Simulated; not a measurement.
# V_O (site 1) in La2O3 (P-3m1), charge +2, part 2 of 2

How does the lattice of La2O3 (P-3m1) respond to V_O (site 1) at charge +2, and which states lie at the filling edge? The model is a cell of 30 host atoms with 1 O taken out.

Plane-wave PAW DFT, PBEsol; relaxation and single points of a defect supercell at fixed charge in a uniform background.

So far: Set-up; Relaxation, PBEsol.

## Step 3: Single point on the relaxed structure

Level of this step: plane-wave PAW DFT, PBEsol; single point of a charged defect supercell on the structure relaxed with PBEsol; PAW set soft_1.

Defect states can disperse in a cell of this size, so the energy is taken again at a 2×2×2 shifted mesh, on the relaxed structure. This run also reports how far each state near the gap is spread.

The sampling is now a 2×2×2 shifted mesh.

Contents of qp2.point/input.yaml:

```yaml
crystal:
  checkpoint: "../qp2.relax.run"
  host: checkpoint
total_charge: 2
basis:
  ecutwfc: 420
  xc_grid: 2
hamiltonian:
  xc: pbesol
  pseudopotentials: { kind: paw, paw: { folder: soft_1 }, xc_functional: pbe }
kpoints:
  mp_grid: { grid: [2, 2, 2], shift: [0.5, 0.5, 0.5] }
scf:
  occupations: { method: fermi_dirac, width: 0.01 }
  max_iter: 80
output:
  forces: true
  eigenvalues: true
  charged_corrections:
    epsilon: [4.91, 4.91, 4.84]
    static_epsilon: [26.3, 26.3, 27.07]
    defect_position: [0.5, 0.5, 0.5]
  eigenstates: { localisation: true }
  populations: true
  band_densities: [{ bands: [v1, v1] }, { bands: [c1, c1] }]
  write_density: true
  write_potential: true
  volumetric_format: npy
  elf: true
checkpoint:
  read: "../qp2.relax.run"
  write: "../qp2.point.run"
  compress: false
  write_wavefunctions: false
  write_every: 100000
```

The run is started by

```console
> dft run input.yaml --threads 4 --pin off --max-ram 7536MiB --backend cpu --events-out ev --progress --plain --runs-dir out
```

Numbers of over 12 decimals in the logs are rounded to 6 here.

Log:

```text
[...]
crystal.checkpoint: the structure is that of <dir>, a `relax` run, at its step 5: its result, under pbesol at a charge of 2 e; 29 atoms read, 0 with a starting moment; crystal.structure_sha256 for this input is
La: projections on atomic orbitals take those of the free atom [Kr 4d10] 4f0 5s2 5p6 5d1 6s2, of charge +0.00 (hamiltonian.pseudopotentials.projection_atoms); the dataset's partial waves leave at most 1.9e-5 of an orbital's norm unspanned inside its sphere
[...]
Crystal: 29 atoms, lattice volume = 478.963 Å³
Basis set: ecut = 420 eV, 9291 PW (Γ), exchange–correlation on 100×100×160 points (8 copies of the dense FFT grid, shifted against one another)
Bands: 145, of which v1, the nominal top of the filled ones, is band 116 counted from 1 (115 counted from 0)
Symmetry: 1 space group operations
[...]
k-points: 4 of 8 (time reversal used)
[...]
Stability of the state it starts from, as read at its close in the unpolarized treatment: not read negative (Ritz values of 1 − χ₀K, real part plus size of imaginary part, from 1.1 to 1.4, by its mixing steps under no symmetry)
[...]
iter 1 solved again at ethr=4.31e-6 eV; its pass at ethr=3.10e-3 eV (dr2=1.00e-2 eV) is discarded
[...]
SCF iter   9: F=-83551.271706 eV  HF=-83551.271706 eV  |F-HF|=4.73e-9  |Δ(HF+E_count)|=   1.58e-8  Δρ=1.83e-6  dr2=1.98e-8  ethr=4.31e-11  ⟨swp⟩=14.8  Hψ=4292  notcnv=0
SCF 1 converged in 9 iterations: F = -83551.271706 eV  dr2 = 1.98e-8
[...]
SCF converged after 9 iterations
Free energy (F): -83551.271706 eV
[...]
Internal energy: -83551.271706 eV  (E = F + TS)
E sigma→0 (E₀):  -83551.271706 eV
Fermi energy:    11.149115 eV
[...]
--- Forces (eV/Å), atoms counted from 1 ---
  atom   1  La     0.00775294    -0.02977775    -0.07816709
  atom   2  La     0.04242611    -0.01240461    -0.08336205
  [... 1 atom left out ...]
  atom   4  La     0.03726972     0.05532912     0.05824713
  [... 6 atoms left out ...]
  atom  11  La    -0.03878129     0.04672599    -0.01512175
  atom  12  La     0.08639133    -0.01675029     0.02983613
  atom  13  La    -0.09338873     0.01066536    -0.02978158
  atom  14  La     0.03881341    -0.04648781     0.01743292
  atom  15  O     -0.03968154     0.04468781    -0.06518453
  atom  16  O      0.12323935     0.14128237    -0.08331096
  atom  17  O     -0.12333375    -0.14053408     0.08182430
  atom  18  O      0.04568075    -0.04078601     0.06415896
  [... 1 atom left out ...]
  atom  20  La    -0.03611900    -0.05719351    -0.05818188
  [... 9 atoms left out ...]
  max |Σ_I F_I| component: 6.27e-8 eV/Å
[...]
F Makov-Payne    = n/a  (the rows are of the electrons' constant alone; dft place-levels tells what screens the charge)
[...]
--- Band table (eV) ---
[...]
[... further k-points left out ...]
--- Löwdin populations: 29 sites ---
  site symbol       q [e]
     0     La     10.1220
     1     La     10.0987
  [... 1 atom left out ...]
     3     La     10.1639
  [... 6 atoms left out ...]
    10     La     10.1570
    11     La     10.1498
    12     La     10.1500
    13     La     10.1569
    14      O      6.4306
    15      O      6.4479
    16      O      6.4480
    17      O      6.4308
  [... 1 atom left out ...]
    19     La     10.1637
  [... 9 atoms left out ...]
  spilling = 0.001976 (of n_electrons = 232.000000)
--- Band densities, each state counted as filled ---
  window                                       electrons  max residual (eV)  cut levels
  bands: [v1, v1]                               2.000000             2.5e-9           0
  bands: [c1, c1]                               2.000000             3.5e-4           0
```

The job ended after 27 s (4 threads of Arm Neoverse V1, shared host; peak memory 1.7 GiB; 1.7 min of CPU time).

In the SCF lines HF is the Harris–Foulkes energy and dr2 the Hartree energy of the density residual, in eV; the loop may stop once dr2 is under the threshold and the program's other checks hold. Hψ counts applications of the Hamiltonian.

Under PBEsol at a 2×2×2 shifted mesh the largest force component on this structure is 0.14 eV/Å, so it isn't at rest in these settings.

From eigenstates.tsv, first k-point; energies on the run's zero. The participation number counts the atoms that a state is spread over, of 29; bands count from 0.

| spin | band | energy (eV) | occupation | participation | largest share on | share |
| --- | --- | --- | --- | --- | --- | --- |
| both | 110 | 9.446 | 2.00 | 5.5 | O9 | 0.40 |
| both | 111 | 9.457 | 2.00 | 14.5 | O9 | 0.17 |
| both | 112 | 9.470 | 2.00 | 12.2 | O9 | 0.19 |
| both | 113 | 9.564 | 2.00 | 10.5 | O9 | 0.22 |
| both | 114 | 9.603 | 2.00 | 18.9 | O19 | 0.08 |
| both | 115 | 9.675 | 2.00 | 14.2 | O9 | 0.18 |
| both | 116 | 12.622 | 0.00 | 13.1 | La20 | 0.10 |
| both | 117 | 13.509 | 0.00 | 26.2 | La14 | 0.05 |
| both | 118 | 13.705 | 0.00 | 25.0 | La13 | 0.06 |
| both | 119 | 13.877 | 0.00 | 22.1 | La12 | 0.08 |
| both | 120 | 13.944 | 0.00 | 22.0 | La14 | 0.07 |

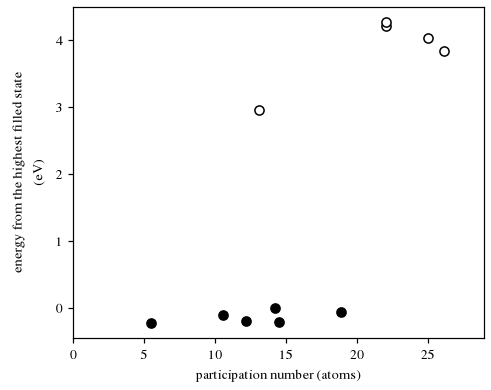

States next to the filling edge at the first k-point: energy against spread. Filled marks are occupied, open marks empty.

Under PBEsol at the first k-point of a 2×2×2 shifted mesh, the highest filled state is spread over 14 of 29 atoms, and the lowest empty one, 2.95 eV above it, is spread over 13 of 29 atoms.

Löwdin populations of the atoms near the centre, and their excess over far atoms of the same element, which can also hold differences between inequivalent host sites (the log counts sites from 0):

| atom | distance from the centre (Å) | electrons | excess |
| --- | --- | --- | --- |
| La4 | 2.79 | 10.164 | 0.054 |
| La20 | 2.79 | 10.164 | 0.053 |
| O18 | 2.89 | 6.431 | -0.008 |
| O15 | 2.89 | 6.431 | -0.009 |
| La12 | 2.91 | 10.150 | 0.040 |
| O17 | 2.92 | 6.448 | 0.009 |
| La13 | 2.92 | 10.150 | 0.040 |
| O16 | 2.92 | 6.448 | 0.009 |

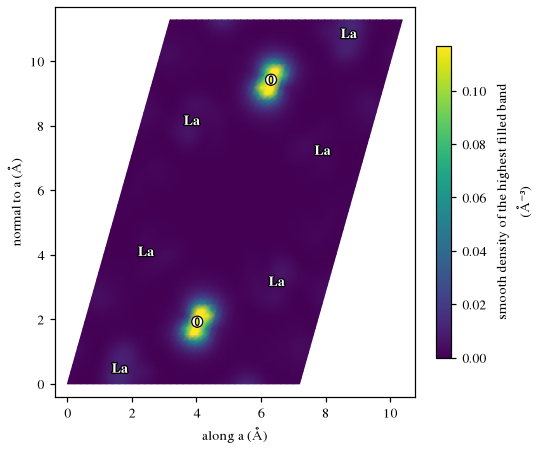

Smooth density of the highest filled band in the ac plane at fractional y = 0.500, through the centre, with atoms of La and O within 0.45 Å of it.

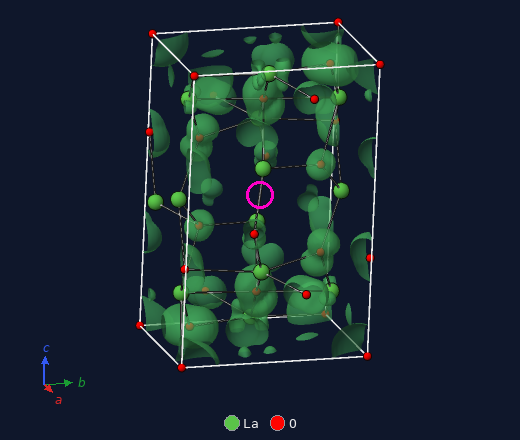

Surface of smooth density of the highest filled band = 0.01 Å⁻³, which holds about 70 % of the integral of its size. A ring marks the centre wherever it is empty. Bonds to atoms that aren't drawn are left out.

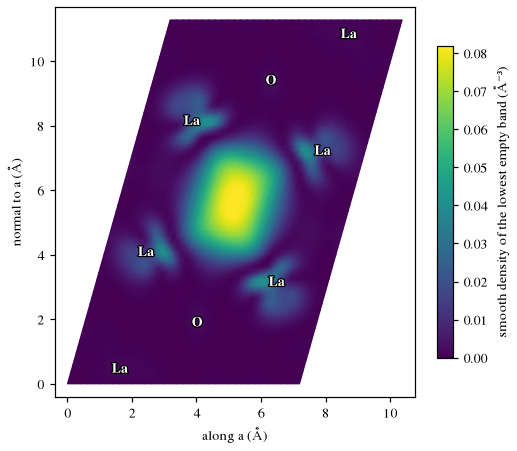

Smooth density of the lowest empty band in the ac plane at fractional y = 0.500, through the centre, with atoms of La and O within 0.45 Å of it.

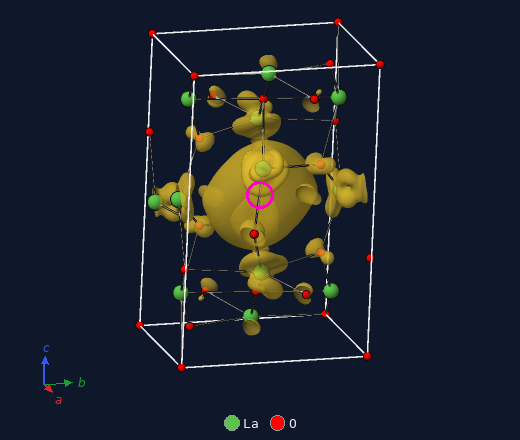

Surface of smooth density of the lowest empty band = 0.014 Å⁻³, which holds about 70 % of the integral of its size. A ring marks the centre wherever it is empty. Bonds to atoms that aren't drawn are left out.

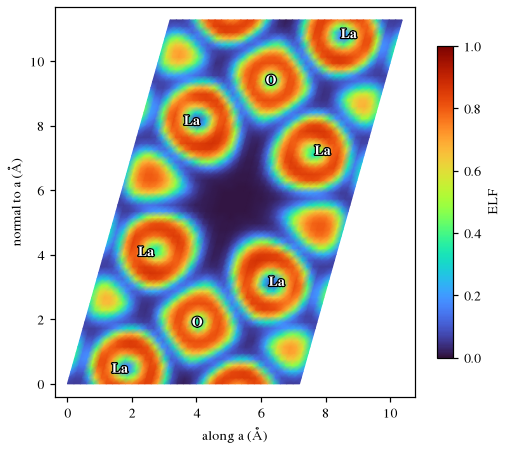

ELF in the ac plane at fractional y = 0.500, through the centre, with atoms of La and O within 0.45 Å of it. It is the smooth field of the valence electrons, not physical close to the nuclei.

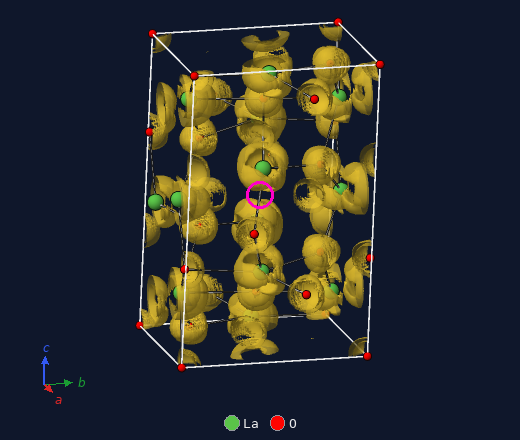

Surface of ELF = 0.81. A ring marks the centre wherever it is empty. Bonds to atoms that aren't drawn are left out.

From the caveats of place-levels on the PBEsol run of this state at a 2×2×2 shifted mesh, each cut to its opening words:

- charge +2: it parts from the run at its places by a charge that spreads by about 1.1 Å along one vector (1 Å or more is wide), by its potential at epsilon [4.91, 4.91, [...]
- charge +2: its alignment with the host at atomic sites is doubtful: the mean over the far sites moves by -0.0517 eV from their farther parts to their nearer, more than [...]
- charge +2: the far atoms show a dipole or second moment of the defect's charge, for which the correction takes or leaves out 0.536 eV: further moments aren't read, and [...]
- charge +2: its sublattices stand up to 0.0421 Å off the host's, which by the two runs' forces adds about -0.05 eV to its energy against the host's, and moves the band [...]

## Step 4: Summary of results

| Quantity | Value |
| --- | --- |
| charge | +2 |
| total moment | none, the run has no spin polarisation |
| energy gained in the first finished relaxation of this state as set up | 2.13 eV, from the randomly displaced start |
| largest displacement from the ideal sites | 0.25 Å |
| atoms nearest to the centre | La 2.79, La 2.79, O 2.89, O 2.89, La 2.91, O 2.92, La 2.92, O 2.92, La 2.92, La 2.93, O 2.96, O 2.96 Å |
| highest filled state at the first k-point | spread over 14 of 29 atoms |
| lowest empty state at the first k-point | 2.95 eV above it, spread over 13 of 29 atoms |

**Reading.** At charge +2 the cell relaxes by 2.13 eV from its start (a figure that depends in part on that start) in its first finished relaxation; after the last one (PBEsol) atoms stand up to 0.25 Å from the ideal sites; at the first k-point the highest filled state is spread over 14 of 29 atoms and the lowest empty one lies 2.95 eV above it. place-levels (PBEsol) holds charge +2 at 0 μB, and puts (+2/+1) at 1.91 eV above the valence top, with a gap of 3.78 eV. The energy fell by 2.131 eV from the randomly displaced start; against the sites as typed, La11 ends farthest off, by 0.25 Å, once the mean shift is taken out. Against a neutral run at the same places, place-levels reads the difference in charge as wide (1.13 Å where it is widest against the cell, wide from 1.02 Å); the carrier so read can be that of either run. Keep in mind: the images are only 6.8 Å apart; PBEsol makes the gap too small and tends to spread out bound carriers; spin–orbit coupling, which can matter with heavy atoms, is left out; force components of up to 0.14 eV/Å remain in a run at the final settings.

[Logs are printed without paths, hosts, clocks, repeated set-up lines and the standing remarks that a program may print on its own settings, such as how far it seeks lower states.]

[Hosts, paths, dates, database ids (printed as entryN), source tags and the programs' standing remarks are cut or masked in the printed files.]

[A defect's name tells the site on which it was built; relaxed atoms can leave that site.]

[For some hosts the program warned that the k-mesh of the response run may be too coarse for force constants and the static dielectric constant; such warnings are not shown here.]
